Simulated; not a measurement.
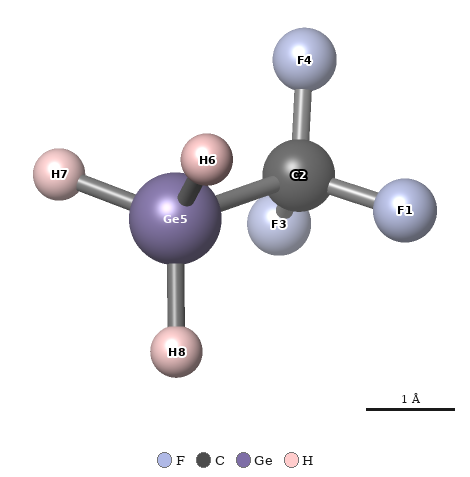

The structure as given in the input (ball-and-stick view, seen at a tilt; atoms are numbered from 1 in the order of the input). Sticks mark near contacts.

**Molecular dynamics, with input and output: CH₃F₃Ge (part 1 of 2)**

System: CH₃F₃Ge.
Method: RKS PBE-d3bj/6-31G*.

The geometry comes from this level: PBE0-D4/def2-TZVP. Figures and captions count atoms from 1; the log counts them from 0 in places.

**Log**
```
Functional definition: PBE
  name "PBE"
  cite "Perdew, Burke & Ernzerhof, Phys. Rev. Lett. 77, 3865 (1996) doi:10.1103/PhysRevLett.77.3865"
  parent pbe
  parameter kappa = 0.804
  parameter beta = 0.06672455060314922
  exchange = pbe_x(kappa = kappa, mu = beta*pi^2/3)
  correlation = pbe_c(beta = beta)
1042 factors; their error is unknown
mean field evaluation 1: about -65727.2776 eV, gradient 3.6e1 eV
mean field evaluation 2: about -65725.2893 eV, gradient 5.4e1 eV
mean field evaluation 4: about -65728.9540 eV, gradient 2.0e0 eV
mean field evaluation 8: about -65728.9070 eV, gradient 1.7e-2 eV
mean field -65728.90701255 eV, -2415.4927800579 hartree, gradient 3.4e-5 eV, S^2 0.000000; 0 other end points of the search recorded, 0 dependent functions left out
the calculation of the forces begins
reference -65728.90704716 eV, -2415.4927813297 hartree; 34, 34 occupied and 67, 67 virtual orbitals, 1042 factors
md step     0: t =     0.00 fs  T =   700.0 K  F+E_penalty+E_count = -65729.03220685 eV  E_kin = 0.542892 eV  conserved = -65728.48931485 eV  (25 SCF iters)
these checks for a lower state are left out or cut short: starts, cluster_reference, orbital_swaps, neighbouring_geometries, increment
1042 factors; their error is unknown
mean field evaluation 16: about -65728.9397 eV, gradient 1.1e0 eV
mean field -65728.88949958 eV, -2415.4921364681 hartree, gradient 1.7e-5 eV, S^2 0.000000; 0 other end points of the search recorded, 0 dependent functions left out
the calculation of the forces begins
reference -65728.88953425 eV, -2415.4921377421 hartree; 34, 34 occupied and 67, 67 virtual orbitals, 1042 factors
md step     1: t =     0.50 fs  T =   677.7 K  F+E_penalty+E_count = -65729.01486862 eV  E_kin = 0.525607 eV  conserved = -65728.48926135 eV  (27 SCF iters)
[... from here on the SCF iterations and repeated set-up lines of each step are left out, up to the last step ...]
md step     2: t =     1.00 fs  T =   643.9 K  F+E_penalty+E_count = -65728.98855406 eV  E_kin = 0.499383 eV  conserved = -65728.48917111 eV  (27 SCF iters)
md step     3: t =     1.50 fs  T =   600.5 K  F+E_penalty+E_count = -65728.95477607 eV  E_kin = 0.465724 eV  conserved = -65728.48905170 eV  (29 SCF iters)
md step     4: t =     2.00 fs  T =   550.0 K  F+E_penalty+E_count = -65728.91549924 eV  E_kin = 0.426584 eV  conserved = -65728.48891484 eV  (29 SCF iters)
md step     5: t =     2.50 fs  T =   495.4 K  F+E_penalty+E_count = -65728.87295517 eV  E_kin = 0.384182 eV  conserved = -65728.48877301 eV  (29 SCF iters)
md step     6: t =     3.00 fs  T =   439.4 K  F+E_penalty+E_count = -65728.82944693 eV  E_kin = 0.340809 eV  conserved = -65728.48863751 eV  (29 SCF iters)
md step     7: t =     3.50 fs  T =   385.1 K  F+E_penalty+E_count = -65728.78717399 eV  E_kin = 0.298657 eV  conserved = -65728.48851699 eV  (30 SCF iters)
md step     8: t =     4.00 fs  T =   334.8 K  F+E_penalty+E_count = -65728.74809838 eV  E_kin = 0.259683 eV  conserved = -65728.48841548 eV  (29 SCF iters)
md step     9: t =     4.50 fs  T =   290.8 K  F+E_penalty+E_count = -65728.71386396 eV  E_kin = 0.225528 eV  conserved = -65728.48833610 eV  (29 SCF iters)
md step    10: t =     5.00 fs  T =   254.6 K  F+E_penalty+E_count = -65728.68575047 eV  E_kin = 0.197470 eV  conserved = -65728.48828011 eV  (30 SCF iters)
md step    11: t =     5.50 fs  T =   227.5 K  F+E_penalty+E_count = -65728.66465531 eV  E_kin = 0.176407 eV  conserved = -65728.48824783 eV  (30 SCF iters)
md step    12: t =     6.00 fs  T =   210.0 K  F+E_penalty+E_count = -65728.65108849 eV  E_kin = 0.162849 eV  conserved = -65728.48823927 eV  (30 SCF iters)
md step    13: t =     6.50 fs  T =   202.3 K  F+E_penalty+E_count = -65728.64517508 eV  E_kin = 0.156921 eV  conserved = -65728.48825386 eV  (29 SCF iters)
md step    14: t =     7.00 fs  T =   204.2 K  F+E_penalty+E_count = -65728.64666769 eV  E_kin = 0.158378 eV  conserved = -65728.48829002 eV  (29 SCF iters)
md step    15: t =     7.50 fs  T =   214.9 K  F+E_penalty+E_count = -65728.65497419 eV  E_kin = 0.166630 eV  conserved = -65728.48834464 eV  (30 SCF iters)
md step    16: t =     8.00 fs  T =   233.1 K  F+E_penalty+E_count = -65728.66920560 eV  E_kin = 0.180793 eV  conserved = -65728.48841297 eV  (29 SCF iters)
md step    17: t =     8.50 fs  T =   257.6 K  F+E_penalty+E_count = -65728.68824591 eV  E_kin = 0.199755 eV  conserved = -65728.48849080 eV  (27 SCF iters)
md step    18: t =     9.00 fs  T =   286.6 K  F+E_penalty+E_count = -65728.71083133 eV  E_kin = 0.222260 eV  conserved = -65728.48857133 eV  (30 SCF iters)
md step    19: t =     9.50 fs  T =   318.5 K  F+E_penalty+E_count = -65728.73564243 eV  E_kin = 0.246993 eV  conserved = -65728.48864984 eV  (30 SCF iters)
md step    20: t =    10.00 fs  T =   351.6 K  F+E_penalty+E_count = -65728.76138373 eV  E_kin = 0.272662 eV  conserved = -65728.48872166 eV  (30 SCF iters)
md step    21: t =    10.50 fs  T =   384.3 K  F+E_penalty+E_count = -65728.78685059 eV  E_kin = 0.298067 eV  conserved = -65728.48878386 eV  (29 SCF iters)
md step    22: t =    11.00 fs  T =   415.4 K  F+E_penalty+E_count = -65728.81097146 eV  E_kin = 0.322135 eV  conserved = -65728.48883666 eV  (29 SCF iters)
md step    23: t =    11.50 fs  T =   443.5 K  F+E_penalty+E_count = -65728.83281950 eV  E_kin = 0.343939 eV  conserved = -65728.48888080 eV  (29 SCF iters)
md step    24: t =    12.00 fs  T =   467.6 K  F+E_penalty+E_count = -65728.85160512 eV  E_kin = 0.362687 eV  conserved = -65728.48891838 eV  (30 SCF iters)
md step    25: t =    12.50 fs  T =   487.0 K  F+E_penalty+E_count = -65728.86665125 eV  E_kin = 0.377701 eV  conserved = -65728.48894976 eV  (29 SCF iters)
md step    26: t =    13.00 fs  T =   500.8 K  F+E_penalty+E_count = -65728.87737780 eV  E_kin = 0.388401 eV  conserved = -65728.48897715 eV  (30 SCF iters)
md step    27: t =    13.50 fs  T =   508.4 K  F+E_penalty+E_count = -65728.88329306 eV  E_kin = 0.394297 eV  conserved = -65728.48899651 eV  (30 SCF iters)
md step    28: t =    14.00 fs  T =   509.3 K  F+E_penalty+E_count = -65728.88403018 eV  E_kin = 0.395025 eV  conserved = -65728.48900532 eV  (30 SCF iters)
md step    29: t =    14.50 fs  T =   503.4 K  F+E_penalty+E_count = -65728.87940282 eV  E_kin = 0.390405 eV  conserved = -65728.48899801 eV  (30 SCF iters)
md step    30: t =    15.00 fs  T =   490.6 K  F+E_penalty+E_count = -65728.86949041 eV  E_kin = 0.380520 eV  conserved = -65728.48897025 eV  (30 SCF iters)
md step    31: t =    15.50 fs  T =   471.7 K  F+E_penalty+E_count = -65728.85471418 eV  E_kin = 0.365797 eV  conserved = -65728.48891733 eV  (30 SCF iters)
md step    32: t =    16.00 fs  T =   447.5 K  F+E_penalty+E_count = -65728.83588725 eV  E_kin = 0.347047 eV  conserved = -65728.48884050 eV  (30 SCF iters)
md step    33: t =    16.50 fs  T =   419.6 K  F+E_penalty+E_count = -65728.81419596 eV  E_kin = 0.325450 eV  conserved = -65728.48874560 eV  (30 SCF iters)
md step    34: t =    17.00 fs  T =   390.0 K  F+E_penalty+E_count = -65728.79110716 eV  E_kin = 0.302465 eV  conserved = -65728.48864253 eV  (30 SCF iters)
md step    35: t =    17.50 fs  T =   360.6 K  F+E_penalty+E_count = -65728.76820852 eV  E_kin = 0.279663 eV  conserved = -65728.48854582 eV  (30 SCF iters)
md step    36: t =    18.00 fs  T =   333.4 K  F+E_penalty+E_count = -65728.74700272 eV  E_kin = 0.258535 eV  conserved = -65728.48846769 eV  (27 SCF iters)
md step    37: t =    18.50 fs  T =   309.8 K  F+E_penalty+E_count = -65728.72871304 eV  E_kin = 0.240297 eV  conserved = -65728.48841622 eV  (30 SCF iters)
md step    38: t =    19.00 fs  T =   291.1 K  F+E_penalty+E_count = -65728.71414475 eV  E_kin = 0.225748 eV  conserved = -65728.48839627 eV  (30 SCF iters)
md step    39: t =    19.50 fs  T =   277.5 K  F+E_penalty+E_count = -65728.70362582 eV  E_kin = 0.215222 eV  conserved = -65728.48840412 eV  (30 SCF iters)
md step    40: t =    20.00 fs  T =   269.0 K  F+E_penalty+E_count = -65728.69705123 eV  E_kin = 0.208619 eV  conserved = -65728.48843270 eV  (30 SCF iters)
md step    41: t =    20.50 fs  T =   265.0 K  F+E_penalty+E_count = -65728.69399593 eV  E_kin = 0.205524 eV  conserved = -65728.48847158 eV  (31 SCF iters)
md step    42: t =    21.00 fs  T =   264.8 K  F+E_penalty+E_count = -65728.69386835 eV  E_kin = 0.205357 eV  conserved = -65728.48851183 eV  (31 SCF iters)
md step    43: t =    21.50 fs  T =   267.6 K  F+E_penalty+E_count = -65728.69605299 eV  E_kin = 0.207507 eV  conserved = -65728.48854578 eV  (31 SCF iters)
md step    44: t =    22.00 fs  T =   272.6 K  F+E_penalty+E_count = -65728.70001856 eV  E_kin = 0.211448 eV  conserved = -65728.48857055 eV  (30 SCF iters)
md step    45: t =    22.50 fs  T =   279.5 K  F+E_penalty+E_count = -65728.70536806 eV  E_kin = 0.216781 eV  conserved = -65728.48858658 eV  (30 SCF iters)
md step    46: t =    23.00 fs  T =   287.8 K  F+E_penalty+E_count = -65728.71183942 eV  E_kin = 0.223243 eV  conserved = -65728.48859662 eV  (30 SCF iters)
md step    47: t =    23.50 fs  T =   297.4 K  F+E_penalty+E_count = -65728.71926855 eV  E_kin = 0.230665 eV  conserved = -65728.48860311 eV  (30 SCF iters)
md step    48: t =    24.00 fs  T =   308.1 K  F+E_penalty+E_count = -65728.72753938 eV  E_kin = 0.238930 eV  conserved = -65728.48860959 eV  (30 SCF iters)
md step    49: t =    24.50 fs  T =   319.7 K  F+E_penalty+E_count = -65728.73653252 eV  E_kin = 0.247912 eV  conserved = -65728.48862064 eV  (30 SCF iters)
these checks for a lower state are left out or cut short: starts, cluster_reference, orbital_swaps, neighbouring_geometries, increment
1042 factors; their error is unknown
mean field -65728.62182382 eV, -2415.4822995655 hartree, gradient 1.6e-5 eV, S^2 0.000000; 0 other end points of the search recorded, 0 dependent functions left out
the calculation of the forces begins
reference -65728.62185818 eV, -2415.4823008281 hartree; 34, 34 occupied and 67, 67 virtual orbitals, 1042 factors
1042 factors; their error is unknown
mean field evaluation 416: about -65728.6218 eV, gradient 1.3e-4 eV
mean field -65728.62182382 eV, -2415.4822995655 hartree, gradient 1.6e-5 eV, S^2 0.000000; 1 other end points of the search recorded, 0 dependent functions left out
the calculation of the forces begins
reference -65728.62185818 eV, -2415.4823008281 hartree; 34, 34 occupied and 67, 67 virtual orbitals, 1042 factors
md step    50: t =    25.00 fs  T =   331.9 K  F+E_penalty+E_count = -65728.74607977 eV  E_kin = 0.257445 eV  conserved = -65728.48863520 eV  (27 SCF iters)
```

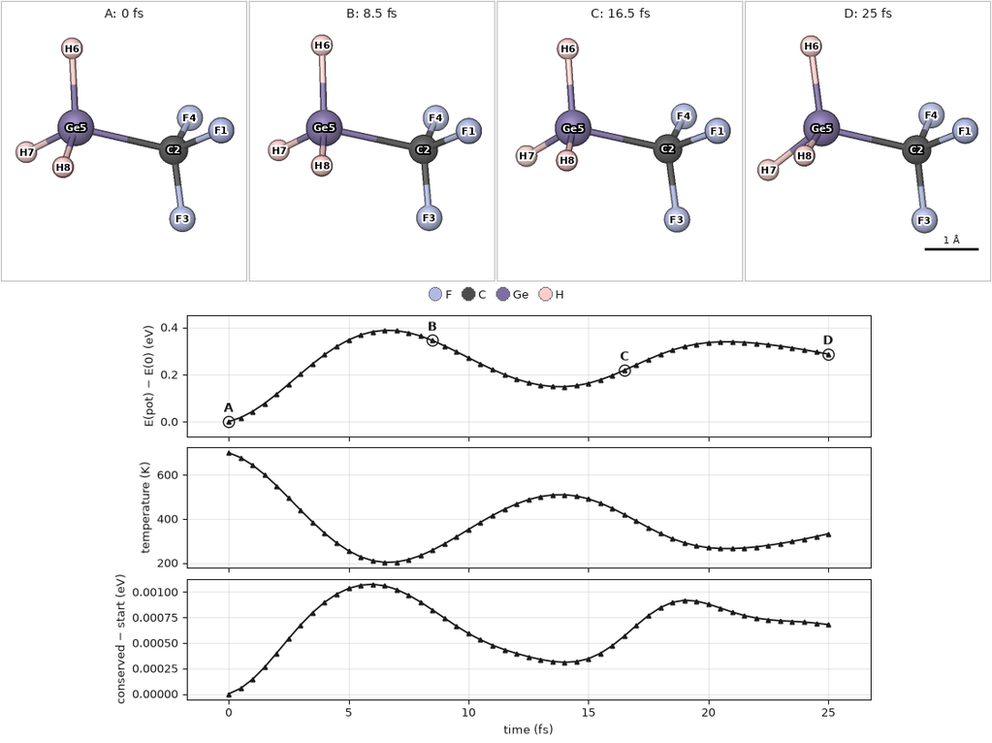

Frames of the molecular dynamics (ball-and-stick, seen at a tilt) above the curves, on which the letters mark them. The trajectory kept here has 51 frames over 25 fs. The temperature starts at 700 K, ranges from 202 to 700 K and averages 364 K over the second half. The potential energy ends 0.286 eV above its first value. The conserved quantity stays within 0.0011 eV. After an unweighted best fit of the last frame on the first, the root-mean-square displacement is 0.14 Å, and H7 has moved furthest (0.22 Å).

```
Total energy: -65728.74611413 eV, -2415.4868671500 hartree
Atom 0 at     0.424423    -1.007377     1.631883 Å, force     0.535629     0.267678    -0.867129 eV/Å
Atom 1 at     0.630138    -0.644543     0.326584 Å, force     2.453560    -0.610581    -0.271444 eV/Å
Atom 2 at     0.642273    -1.785142    -0.448729 Å, force    -0.073298     0.642172     0.720282 eV/Å
Atom 3 at     1.980698    -0.077895     0.164670 Å, force    -2.344566    -0.975311     0.697563 eV/Å
Atom 4 at    -0.664257     0.641913    -0.321400 Å, force    -1.294298     1.145143    -0.739193 eV/Å
Atom 5 at    -0.514815     2.014806     0.447124 Å, force     0.192956    -0.411944    -0.388963 eV/Å
Atom 6 at    -0.614864     0.698127    -1.912814 Å, force     0.286627     0.140979     0.712675 eV/Å
Atom 7 at    -2.132255     0.189785    -0.034343 Å, force     0.243390    -0.198136     0.136210 eV/Å
Dipole moment:    -0.248937     0.160878    -0.055756 e Å
```

Run time: a run of the calculation behind this (8 atoms in its input) took 42 s of wall time on 4 threads of Arm Neoverse V2. Command: `dft run in.yaml --threads 4 --pin off --events-out ev --progress --plain --max-ram 10444MiB`. The host was shared, so the time is rough. The program was a development build.
